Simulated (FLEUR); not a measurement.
# Magnetic state of GdIn from several starts

Aim: find out whether GdIn carries moments, and which collinear order costs least.

Calculated with FLEUR MaX-R8.1; PBE with U = 6 eV on Gd f; all-electron FLAPW, Dirac cores, scalar-relativistic bands.

## 1. The starting structure

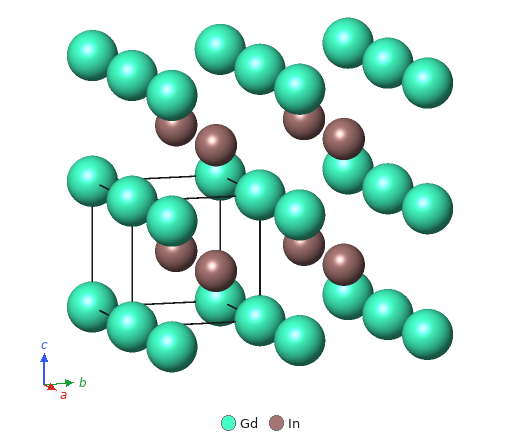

The starting structure, seen slightly off an axis (gadolinium teal, indium brown). 2×2×2 cells are drawn. Some periodic images of atoms are drawn too.

Coordinates:

```xyz
2
Lattice="3.8300 0.0000 0.0000 0.0000 3.8300 0.0000 0.0000 0.0000 3.6400" Properties=species:S:1:pos:R:3 pbc="T T T"
Gd    0.0000    0.0000    0.0000
In    1.9150    1.9150    1.8200
```

## 2. Run 1 (ferro +)

The parallel start comes first: it shows whether parallel moments hold. A Hubbard U acts on the open shell, since semilocal functionals spread its electrons too much.

The file n_mmp_mat seeds the f occupations with whole cubic orbitals by Hund's first rule, so that the U acts from the first pass. inpgen writes inp.xml from crystal.txt; cutoffs, mixing, functional, smearing and local orbitals are then set in the file. The k list default-1 (kpts.xml, not shown) is a Γ-centred 6×6×6 mesh; where the ranks do not divide the number of points, some are split in two of half the weight.

Contents of inp.xml:

```
<?xml version="1.0" encoding="UTF-8" standalone="no"?>
<fleurInput fleurInputVersion="0.39">
   <comment>
      GdIn
   </comment>
   <calculationSetup>
      <cutoffs Kmax="3.6" Gmax="10.8" GmaxXC="10.8" numbands="0"/>
      <scfLoop itmax="130" minDistance="0.0001" maxIterBroyd="15" imix="Anderson" alpha="0.05" precondParam="0.0" spinf="2.0" sdNocoIR="T"/>
      <coreElectrons ctail="T" frcor="F" kcrel="0" coretail_lmax="0"/>
      <xcFunctional name="pbe" relativisticCorrections="F"/>
      <magnetism jspins="2"/>
      <soc l_soc="F" theta="0.0" phi="0.0" spav="F"/>
      <expertModes spex="0" secvar="F"/>
      <geometryOptimization l_f="F" forcealpha="1.0" forcemix="BFGS" epsdisp="0.00001" epsforce="0.00001"/>
      <ldaU l_linMix="F" mixParam="0.05" spinf="1.0"/>
   </calculationSetup>
   <cell>
      <bzIntegration valenceElectrons="31.0" mode="hist" fermiSmearingEnergy="0.00183747">
         <kPointListSelection listName="default-1"/>
         <xi:include xmlns:xi="http://www.w3.org/2001/XInclude" href="kpts.xml"> </xi:include>
      </bzIntegration>
      <xi:include xmlns:xi="http://www.w3.org/2001/XInclude" href="sym.xml"> </xi:include>
      <bulkLattice scale="1.0">
         <bravaisMatrix>
            <row-1>    7.2376510572179997     0.0000000000000000     0.0000000000000000</row-1>
            <row-2>    0.0000000000000000     7.2376510572179997     0.0000000000000000</row-2>
            <row-3>    0.0000000000000000     0.0000000000000000     6.8786030935440001</row-3>
         </bravaisMatrix>
      </bulkLattice>
   </cell>
   <atomSpecies>
      <species name="Gadolinium7.000" element="Gd" atomicNumber="64">
         <mtSphere radius="2.8" gridPoints="925" logIncrement="0.014"/>
         <atomicCutoffs lmax="10" lnonsphr="8"/>
         <electronConfig flipSpins="F">
            <coreConfig>(1s1/2) (2s1/2) (2p1/2) (2p3/2) (3s1/2) (3p1/2) (3p3/2) (4s1/2) (3d3/2) (3d5/2) (4p1/2) (4p3/2) (4d3/2) (4d5/2)</coreConfig>
            <valenceConfig>(5s1/2) (5p1/2) (5p3/2) (6s1/2) (4f5/2) (4f7/2) (5d3/2) (5d5/2)</valenceConfig>
            <stateOccupation state="(4f5/2)" spinUp="2.5" spinDown="0.5"/>
            <stateOccupation state="(4f7/2)" spinUp="4.0" spinDown="0.0"/>
            <stateOccupation state="(5d3/2)" spinUp="0.4" spinDown="0.0"/>
            <stateOccupation state="(5d5/2)" spinUp="0.6" spinDown="0.0"/>
         </electronConfig>
         <energyParameters s="6" p="6" d="5" f="4"/>
         <ldaU l="3" U="6.0" J="0.0" l_amf="F"/>
         <lo type="SCLO" l="0" n="5" eDeriv="0"/>
         <lo type="SCLO" l="1" n="5" eDeriv="0"/>
      </species>
      <species name="Indium (In)" element="In" atomicNumber="49">
         <mtSphere radius="2.8" gridPoints="925" logIncrement="0.014"/>
         <atomicCutoffs lmax="10" lnonsphr="8"/>
         <electronConfig flipSpins="F">
            <coreConfig>(1s1/2) (2s1/2) (2p1/2) (2p3/2) (3s1/2) (3p1/2) (3p3/2) (4s1/2) (3d3/2) (3d5/2) (4p1/2) (4p3/2)</coreConfig>
            <valenceConfig>(5s1/2) (4d3/2) (4d5/2) (5p1/2) (5p3/2)</valenceConfig>
            <stateOccupation state="(5p1/2)" spinUp="0.166667" spinDown="0.166667"/>
            <stateOccupation state="(5p3/2)" spinUp="0.333333" spinDown="0.333333"/>
         </electronConfig>
         <energyParameters s="5" p="5" d="5" f="4"/>
         <lo type="SCLO" l="2" n="4" eDeriv="0"/>
      </species>
   </atomSpecies>
   <atomGroups>
      <atomGroup species="Gadolinium7.000">
         <relPos label="                   1">.0000000000 .0000000000 .0000000000</relPos>
         <force calculate="T" relaxXYZ="TTT"/>
      </atomGroup>
      <atomGroup species="Indium (In)">
         <relPos label="                   2">1.000/2.000 1.000/2.000 1.000/2.000</relPos>
         <force calculate="T" relaxXYZ="TTT"/>
      </atomGroup>
   </atomGroups>
   <output dos="F" band="F" slice="F">
      <bandDOS minEnergy="-.5*Htr" maxEnergy="0.5*Htr" sigma="0.015" storeEVData="T"/>
      <plotting iplot="0" polar="F">
         <plot TwoD="T" vec1="  1.0  0.0  0.0" vec2="  0.0  1.0  0.0" vec3="  0.0  0.0  1.0" zero="  0.0  0.0  0.0" file="plot"/>
      </plotting>
      <moessbauerParams electricFieldGradient="F" isomerShift="F" coreHyperfine="F" valenceHyperfine="F"/>
   </output>
</fleurInput>
```

Contents of crystal.txt:

```
GdIn
&input film=F cartesian=F /
3.83000000000  0.00000000000  0.00000000000
0.00000000000  3.83000000000  0.00000000000
0.00000000000  0.00000000000  3.64000000000
1.8897261246
1.0 1.0 1.0

2
64 0.00000000000  0.00000000000  0.00000000000 : 7.000
49 0.50000000000  0.50000000000  0.50000000000

&kpt div1=6 div2=6 div3=6 gamma=T /
```

On the command line:

```sh
$ OMP_NUM_THREADS=1 inpgen -f crystal.txt > inpgen.log  # inp.xml is then edited as shown
$ OMP_NUM_THREADS=1 mpirun -n 2 fleur_MPI > fleur.log
```

The program printed:

```text
Welcome to FLEUR        (www.flapw.de)
      MaX-Release 8.1          (www.max-centre.eu)

 ========== k-point set info ==========
 Selected k-point list: default-1
 k-point list type: mesh
 6 x 6 x 6
 Number of k points: 40

 ------------Calculation Setup---------------------------
 Number of MPI-tasks      :            2
 Number of PE/node        :            2
 Number of OMP-threads    :            1
 k-points in parallel     :            2
 pe's per k-point         :            1
 No of k-point loops      :           20
 Eigenvalue solver        :       lapack
 Number of basis functions:          316
 Approximate size of matrices (H+S) per k-point:         0.001 GB
 --------------------------------------------------------
 Iteration:     1   Distance:      21.62359638 me/bohr^3
 Iteration:     2   Distance:      20.65723468 me/bohr^3
 Iteration:     3   Distance:       4.27516067 me/bohr^3
 Iteration:     4   Distance:       0.71014315 me/bohr^3
 Iteration:     5   Distance:       0.54793371 me/bohr^3
 Iteration:     6   Distance:       0.21076960 me/bohr^3
 Iteration:     7   Distance:       0.13220520 me/bohr^3
 Iteration:     8   Distance:       0.06401190 me/bohr^3
 Iteration:     9   Distance:       0.01592650 me/bohr^3
 Iteration:    10   Distance:       0.01518615 me/bohr^3
 Iteration:    11   Distance:       0.00919140 me/bohr^3
 Iteration:    12   Distance:       0.00294363 me/bohr^3
 Iteration:    13   Distance:       0.00269801 me/bohr^3
 Iteration:    14   Distance:       0.00083226 me/bohr^3
 Iteration:    15   Distance:       0.00068421 me/bohr^3
 Iteration:    16   Distance:       0.00064055 me/bohr^3
 Iteration:    17   Distance:       0.00031544 me/bohr^3
 Iteration:    18   Distance:       0.00014837 me/bohr^3
 Iteration:    19   Distance:       0.00007655 me/bohr^3

 ********************************************************************
 Run finished successfully
 Stop message:
   all done
 ********************************************************************

--- out.xml (last complete iteration) ---
<iteration numberForCurrentRun="   19" overallNumber="   19">
         [... left out ...]
         <bandgap value="0.0280046556" units="eV"/>
         <sumValenceSingleParticleEnergies value="-6.4130026761" units="Htr"/>
         <FermiEnergy value="0.3133353015" units="Htr"/>
         <valenceDensity>
            <mtCharges spin="1">
               <mtCharge atomType="1" total="11.5959019" s="1.0894489" p="2.9879104" d="0.5493888" f="6.9681669"/>
               <mtCharge atomType="2" total="5.9324848" s="0.5197177" p="0.4446585" d="4.9595633" f="0.0068667"/>
            </mtCharges>
            <mtCharges spin="2">
               <mtCharge atomType="1" total="4.4063003" s="1.0752565" p="2.9622905" d="0.3473990" f="0.0203664"/>
               <mtCharge atomType="2" total="5.9782283" s="0.5375033" p="0.4804271" d="4.9553520" f="0.0037797"/>
            </mtCharges>
            <spinDependentCharge spin="1" total="19.1359261" interstitial="1.6075393" mtSpheres="17.5283868"/>
            <spinDependentCharge spin="2" total="11.8640739" interstitial="1.4795453" mtSpheres="10.3845286"/>
            <totalCharge value="31.0000000000"/>
         </valenceDensity>
         [... left out ...]
         <allElectronCharges>
            <spinDependentCharge spin="1" total="60.1359261" interstitial="1.6081157" mtSpheres="58.5278104"/>
            <spinDependentCharge spin="2" total="52.8640739" interstitial="1.4801261" mtSpheres="51.3839478"/>
            <totalCharge value="112.9999999763"/>
         </allElectronCharges>
         <magneticMomentsInMTSpheres units="muBohr">
            <globalMagMoment atomType="1" vec="0.00000   0.00000   7.18960"/>
            <localMagMoment atomType="1" vec="0.00000   0.00000   7.18960"/>
            <globalMagMoment atomType="2" vec="0.00000   0.00000  -0.04574"/>
            <localMagMoment atomType="2" vec="0.00000   0.00000  -0.04574"/>
         </magneticMomentsInMTSpheres>
         <moessbauerParams unitsHFF="kG" unitsIS="e/bohr^3" unitsEFG="Htr/bohr^2">
         </moessbauerParams>
         <totalEnergy value="   -17163.8925170099" units="Htr">
            <sumOfEigenvalues value="   -10482.3591308931">
               <coreElectrons value="-10475.9461282169"/>
               <valenceElectrons value="-6.4130026761"/>
            </sumOfEigenvalues>
            <densityCoulombPotentialIntegral value="-28429.6940052000"/>
            <densityEffectivePotentialIntegral value="-28965.9042056277"/>
            <chargeDenXCDenIntegral value="-410.4988732505"/>
            <FockExchangeEnergyValence value="0.0000000000"/>
            <FockExchangeEnergyCore value="0.0000000000"/>
            <atomTypeDependentContributions atomType="1">
               <electronNucleiInteractionDifferentMTs value="13842.1047399289"/>
               <MadelungTerm value="-30.6111987344"/>
            </atomTypeDependentContributions>
            <atomTypeDependentContributions atomType="2">
               <electronNucleiInteractionDifferentMTs value="7132.7879426954"/>
               <MadelungTerm value="-17.3525754353"/>
            </atomTypeDependentContributions>
            <dftUCorrection value="-0.7647409000"/>
            <tkbTimesEntropy value="0.0003330750"/>
            <freeEnergy value="-17163.8928500849"/>
            <extrapolationTo0K value="-17163.8926835474"/>
         </totalEnergy>
         <ldaUDensityMatrix>
            <densityMatrixFor spin="1" atomType="1" uIndex="1" l="3" U="6.00000000" J="0.00000000">
               (+0.99533,+0.00000) (+0.00000,+0.00000) (+0.00000,+0.00000) (+0.00000,+0.00000) (-0.00059,+0.00000) (+0.00000,+0.00000) (+0.00000,+0.00000)
               (+0.00000,+0.00000) (+0.99580,+0.00000) (+0.00000,+0.00000) (+0.00000,+0.00000) (+0.00000,+0.00000) (+0.00031,+0.00000) (+0.00000,+0.00000)
               (+0.00000,+0.00000) (+0.00000,+0.00000) (+0.99557,+0.00000) (+0.00000,+0.00000) (+0.00000,+0.00000) (+0.00000,+0.00000) (-0.00059,+0.00000)
               (+0.00000,+0.00000) (+0.00000,+0.00000) (+0.00000,+0.00000) (+0.99477,+0.00000) (+0.00000,+0.00000) (+0.00000,+0.00000) (+0.00000,+0.00000)
               (-0.00059,+0.00000) (+0.00000,+0.00000) (+0.00000,+0.00000) (+0.00000,+0.00000) (+0.99557,+0.00000) (+0.00000,+0.00000) (+0.00000,+0.00000)
               (+0.00000,+0.00000) (+0.00031,+0.00000) (+0.00000,+0.00000) (+0.00000,+0.00000) (+0.00000,+0.00000) (+0.99580,+0.00000) (+0.00000,+0.00000)
               (+0.00000,+0.00000) (+0.00000,+0.00000) (-0.00059,+0.00000) (+0.00000,+0.00000) (+0.00000,+0.00000) (+0.00000,+0.00000) (+0.99533,+0.00000)
            </densityMatrixFor>
            <densityMatrixFor spin="2" atomType="1" uIndex="1" l="3" U="6.00000000" J="0.00000000">
               (+0.00259,+0.00000) (+0.00000,+0.00000) (+0.00000,+0.00000) (+0.00000,+0.00000) (-0.00141,+0.00000) (+0.00000,+0.00000) (+0.00000,+0.00000)
               (+0.00000,+0.00000) (+0.00387,+0.00000) (+0.00000,+0.00000) (+0.00000,+0.00000) (+0.00000,+0.00000) (+0.00039,+0.00000) (+0.00000,+0.00000)
               (+0.00000,+0.00000) (+0.00000,+0.00000) (+0.00308,+0.00000) (+0.00000,+0.00000) (+0.00000,+0.00000) (+0.00000,+0.00000) (-0.00141,+0.00000)
               (+0.00000,+0.00000) (+0.00000,+0.00000) (+0.00000,+0.00000) (+0.00129,+0.00000) (+0.00000,+0.00000) (+0.00000,+0.00000) (+0.00000,+0.00000)
               (-0.00141,+0.00000) (+0.00000,+0.00000) (+0.00000,+0.00000) (+0.00000,+0.00000) (+0.00308,+0.00000) (+0.00000,+0.00000) (+0.00000,+0.00000)
               (+0.00000,+0.00000) (+0.00039,+0.00000) (+0.00000,+0.00000) (+0.00000,+0.00000) (+0.00000,+0.00000) (+0.00387,+0.00000) (+0.00000,+0.00000)
               (+0.00000,+0.00000) (+0.00000,+0.00000) (-0.00141,+0.00000) (+0.00000,+0.00000) (+0.00000,+0.00000) (+0.00000,+0.00000) (+0.00259,+0.00000)
            </densityMatrixFor>
         </ldaUDensityMatrix>
         <ldaUDensityMatrixConvergence>
            <distance spin="1" distance="0.000000"/>
            <distance spin="2" distance="0.000000"/>
         </ldaUDensityMatrixConvergence>
         <densityConvergence units="me/bohr^3">
            <chargeDensity spin="1" distance="0.0000469977"/>
            <chargeDensity spin="2" distance="0.0000392717"/>
            <overallChargeDensity distance="0.0000405174"/>
            <spinDensity distance="0.0000765535"/>
         </densityConvergence>
      </iteration>
```

Wall time 35 s (2 MPI ranks of Arm Neoverse V1, shared host); peak memory 0.18 GiB; 70 s of CPU time.

Spin moment in the muffin-tin sphere by atom:

```
atom  spin moment in the muffin-tin sphere (μB)
 Gd1                                       7.19
 In2                                      -0.05
```

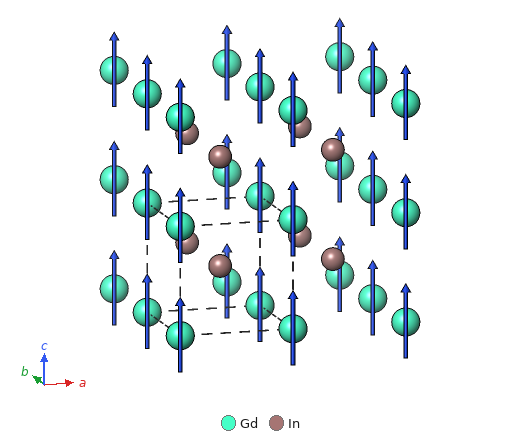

Spin moment in the muffin-tin sphere as arrows, the longest 7.19 μB. Up and down stand for the sign. Arrows give size and sign along the axis of quantisation, drawn up and down the page. 2×2×2 cells are drawn. Some periodic images of atoms are drawn too.

Read from the output:

| Property | Result |
| --- | --- |
| free energy | -467053.3178 eV |
| program's band gap on this mesh (in a metal only a level spacing) | 0.02800 eV |
| magnetization | 7.272 μB |
| final state | ferromagnetic |

After 19 cycles the largest moment stands at 7.19 μB.

[end of part 1 of 3]

[Logs and program files are shortened in this print: banners, set-up blocks, solver, clock and traceback lines can be left out without a mark of their own.]

[Logs are printed without paths, hosts, clocks, repeated set-up lines and the standing remarks that a program may print on its own settings, such as how far it seeks lower states.]

[Hosts, paths, dates, database ids (printed as entryN), source tags and the programs' standing remarks are cut or masked in the printed files.]

[Where a cell is said to come from a database of computed structures, the database is the Materials Project.]
